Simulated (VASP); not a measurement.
# Atoms in SnF₄

SnF₄ in the tetragonal space group I4/mmm; a = 4.106 Å and c = 8.015 Å. The picture shows the structure after relaxing cell and atoms with PBEsol in VASP.

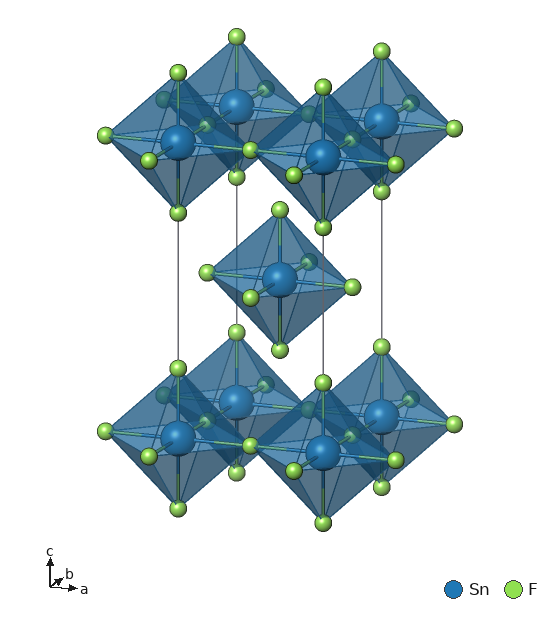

The Sn atoms sit inside the shaded polyhedra. Thin lines mark the conventional cell. Atoms beyond the cell are drawn where they complete the neighbours of those inside.

Each Sn has six F neighbours, two at 1.90 Å and four at 2.05 Å, at the corners of a distorted octahedron. The SnF₆ octahedra share corners with one another. The bonds drawn link the atoms into layers; none run from one layer to the next.

The conventional cell holds 2 formula units in 135.1 Å³, which makes a density of 4.78 g/cm³.

Run time: 40 s on 8 MPI ranks of Intel Xeon 6975P-C (Granite Rapids), shared host (VASP, cell relaxation, PBEsol, SnF4, 5 atoms, k-mesh 10×10×10, cutoff 520 eV).
